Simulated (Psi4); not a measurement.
# C3H3NO (SMILES c1cocn1): CAM-B3LYP/def2-SVP

Aim: the vertical ionisation energy of C3H3NO at CAM-B3LYP/def2-SVP, from 2 runs. 

The calculation is run with Psi4 1.11.

**Measured values to compare with.**

NIST CCCBDB quotes, for the gas: dipole moment 1.5 D.

The results are compared with them further down.

## (1) Starting point

C3H3NO: 8 atoms, total charge 0, spin state singlet. As SMILES, `c1cocn1`. Geometry: relaxed at PBE0-D4/def2-TZVP.

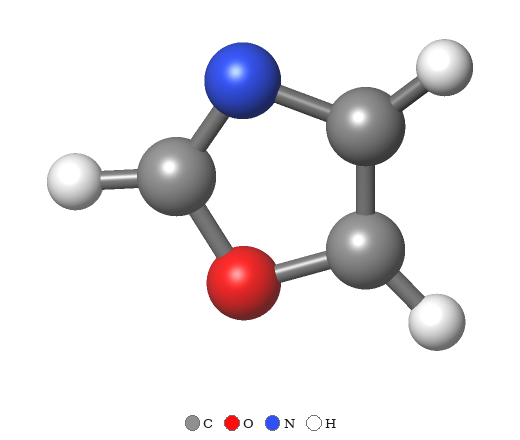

Viewed from a chosen angle; carbon grey, oxygen red, nitrogen blue, hydrogen white.

## (2) Energy and forces at CAM-B3LYP/def2-SVP

File calc.dat:

```
memory 1.6 GB

molecule {
  0 1
  C
  C 1 1.348382
  O 2 1.358488 1 107.85185
  C 3 1.344366 2 104.34778 1 0.01471
  N 4 1.285433 3 114.6709 2 -0.01483
  H 1 1.077897 2 128.97314 3 179.98825
  H 2 1.076073 1 135.15173 6 0.00451
  H 4 1.078849 5 128.40428 1 -179.99905
  symmetry c1
}

set basis def2-SVP
set reference rks
set puream true
set e_convergence 1e-09
set d_convergence 1e-08
set scf_type pk
set dft_radial_points 99
set dft_spherical_points 590

E, wfn = gradient('cam-b3lyp', return_wfn=True)
oeprop(wfn, 'MULLIKEN_CHARGES', 'DIPOLE', 'QUADRUPOLE')
print_variables()
```

Run with:

```bash
psi4 calc.dat calc.out -n 1
```

calc.out, shortened:

```text
[...]
  Running in c1 symmetry.
[...]
  Nuclear repulsion =  164.211451234742668
[...]
  Multiplicity = 1
[...]
  Nalpha       = 18
  Nbeta        = 18
[...]
    Number of basis functions: 85
[...]
   @RKS iter   1:  -245.63647306711573   -9.14420e-02   6.14932e-03 DIIS/ADIIS
[...]
   @RKS iter  13:  -245.77745691311935   -2.16005e-12   3.65498e-09 DIIS
[...]
    Orbital Energies [Eh]
    ---------------------
    Doubly Occupied:
       1A    -19.292588     2A    -14.399082     3A    -10.347907
       4A    -10.321697     5A    -10.289893     6A     -1.220394
       7A     -1.001119     8A     -0.848582     9A     -0.706988
      10A     -0.673758    11A     -0.625694    12A     -0.558092
      13A     -0.532040    14A     -0.499641    15A     -0.472157
      16A     -0.392496    17A     -0.358610    18A     -0.317995
[...]
  @RKS Final Energy:  -245.77745691311935
   => Energetics <=
    Nuclear Repulsion Energy =            164.2114512347426682
    One-Electron Energy =                -657.8704348510991622
    Two-Electron Energy =                 271.8373754850247792
    DFT Exchange-Correlation Energy =     -23.9558487817876227
    Empirical Dispersion Energy =           0.0000000000000000
    VV10 Nonlocal Energy =                  0.0000000000000000
    Total Energy =                       -245.7774569131193516
[...]
  -Total Gradient:
     Atom            X                  Y                   Z
    ------   -----------------  -----------------  -----------------
       1       -0.000008209230     0.004329860007     0.002381333443
       2        0.000033370242     0.004686140201    -0.003459360838
       3       -0.000040139859    -0.001358614623     0.003314942471
       4        0.000028237323    -0.003193442224    -0.000805231710
       5       -0.000010009825    -0.000594528103    -0.000399028406
       6       -0.000003656686    -0.005927204190     0.004420987207
       7        0.000000269998    -0.005362508416    -0.004712156424
       8        0.000000160511     0.007417848042    -0.000744466730
[...]
 Multipole Moments:
 ------------------------------------------------------------------------------------
     Multipole            Electronic (a.u.)      Nuclear  (a.u.)        Total (a.u.)
 ------------------------------------------------------------------------------------
 L = 1.  Multiply by 2.5417464519 to convert [e a0] to [Debye]
 Dipole X            :          0.0001236           -0.0001703           -0.0000466
 Dipole Y            :         -0.9544803            1.2375500            0.2830697
 Dipole Z            :          0.4486535            0.0845883            0.5332418
 Magnitude           :                                                    0.6037179
 L = 2.  Multiply by 1.3450342976 to convert [e a0^2] to [Debye ang]
 Quadrupole XX       :        -21.9003436            0.0000037          -21.9003400
 Quadrupole XY       :          0.0156373           -0.0166535           -0.0010162
[...]
  Mulliken Charges: (a.u.)
   Center  Symbol    Alpha    Beta     Spin     Total
       1     C     3.00177  3.00177  0.00000 -0.00354
       2     C     2.94523  2.94523  0.00000  0.10954
       3     O     4.09823  4.09823  0.00000 -0.19645
       4     C     2.92822  2.92822  0.00000  0.14357
       5     N     3.56497  3.56497  0.00000 -0.12994
       6     H     0.49181  0.49181  0.00000  0.01637
       7     H     0.48639  0.48639  0.00000  0.02723
       8     H     0.48339  0.48339  0.00000  0.03323
   Total alpha = 18.00000, Total beta = 18.00000, Total charge = -0.00000
[...]
```

Wall time 16 s (1 thread of AMD EPYC 9R45 (Zen 5), shared host); peak memory 0.85 GiB.

## (3) The doublet cation, same level

File calc.dat:

```
memory 1.6 GB

molecule {
  1 2
  C     -0.061900     0.929600     0.395600
  C      1.003400     0.196300     0.014100
  O      0.543600    -0.991000    -0.459600
  C     -0.792200    -0.904500    -0.335200
  N     -1.214100     0.202900     0.162800
  H     -0.086300     1.920900     0.818200
  H      2.069100     0.345200     0.007300
  H     -1.369200    -1.756600    -0.659100
  symmetry c1
}

set {
  reference uks
  puream true
  e_convergence 1e-09
  d_convergence 1e-08
  scf_type pk
  dft_radial_points 99
  dft_spherical_points 590
  maxiter 200
}

E, wfn = gradient('cam-b3lyp/def2-SVP', return_wfn=True)
oeprop(wfn, 'QUADRUPOLE', 'MULLIKEN_CHARGES', 'LOWDIN_CHARGES', title='CAM-B3LYP')
```

Run with:

```bash
psi4 calc.dat calc.out -n 1
```

calc.out, shortened:

```text
[...]
  Running in c1 symmetry.
[...]
  Nuclear repulsion =  164.211462562789649
[...]
  Multiplicity = 2
[...]
  Nalpha       = 18
  Nbeta        = 17
[...]
    Number of basis functions: 85
[...]
   @UKS iter   1:  -245.33767265797695    2.07359e-01   4.81820e-03 DIIS/ADIIS
[...]
   @UKS iter  17:  -245.41664552358063   -3.86535e-12   9.60158e-09 DIIS
[...]
   @S^2 Observed:                7.599071062E-01
[...]
  @UKS Final Energy:  -245.41664552358063
   => Energetics <=
    Nuclear Repulsion Energy =            164.2114625627896487
    One-Electron Energy =                -647.8645905283580078
    Two-Electron Energy =                 261.9933839547778121
    DFT Exchange-Correlation Energy =     -23.7569015127900585
    Empirical Dispersion Energy =           0.0000000000000000
    VV10 Nonlocal Energy =                  0.0000000000000000
    Total Energy =                       -245.4166455235806268
[...]
  -Total Gradient:
     Atom            X                  Y                   Z
    ------   -----------------  -----------------  -----------------
       1        0.094094853499    -0.014196628463    -0.012205463937
       2       -0.038397575502     0.069857530010     0.032154943671
       3       -0.021841046062    -0.019498142888    -0.006809949138
       4       -0.007829758062     0.016534162955     0.007510495642
       5       -0.020164510701    -0.048561437500    -0.019288039381
       6       -0.000046989345    -0.010418927415    -0.004420264317
       7       -0.012634511642    -0.003021910283    -0.000448350479
       8        0.006815625392     0.009305048384     0.003506731698
[...]
  Mulliken Charges: (a.u.)
   Center  Symbol    Alpha    Beta     Spin     Total
       1     C     3.06764  2.79832  0.26932  0.13403
       2     C     3.10749  2.58895  0.51854  0.30356
       3     O     4.04366  4.09093 -0.04727 -0.13459
       4     C     3.02216  2.67516  0.34699  0.30268
       5     N     3.50844  3.54694 -0.03850 -0.05538
       6     H     0.42170  0.43372 -0.01202  0.14457
       7     H     0.41173  0.43297 -0.02124  0.15530
       8     H     0.41718  0.43300 -0.01583  0.14982
   Total alpha = 18.00000, Total beta = 17.00000, Total charge =  1.00000
[...]
```

It took 29 s on 1 thread of AMD EPYC 9R45 (Zen 5), shared host; peak memory 0.86 GiB.

## (4) Summary of results

Level: CAM-B3LYP/def2-SVP.

```
                                          quantity          value
                      singlet C3H3NO: total energy  -245.77746 Eh
                     singlet C3H3NO: dipole moment         1.53 D
                       singlet C3H3NO: HOMO energy       -8.65 eV
                       singlet C3H3NO: LUMO energy        1.27 eV
                     singlet C3H3NO: HOMO–LUMO gap        9.93 eV
          singlet C3H3NO: largest force on an atom     0.383 eV/Å
                      doublet cation: total energy  -245.41665 Eh
doublet cation: HOMO energy (highest over α and β)      -16.71 eV
 doublet cation: LUMO energy (lowest over α and β)      -10.99 eV
                              doublet cation: ⟨S²⟩          0.760
          doublet cation: largest force on an atom     4.933 eV/Å
vertical ionisation energy (to the doublet cation)       9.818 eV
```

**Reading.** Removing an electron at fixed nuclei costs 9.82 eV (947 kJ/mol). The largest force (singlet C3H3NO) is 0.38 eV/Å: the shape isn't a stationary point for this species at this level. The negative HOMO energy of the first species, 8.65 eV, lies 1.17 eV below that difference. Mulliken charges (singlet C3H3NO) run from -0.20 on O3 to +0.14 on C4. At CAM-B3LYP/def2-SVP: Experiment gives 1.50 D for the dipole moment (NIST CCCBDB), so the computed value is 0.03 D (2.3 %) too high.
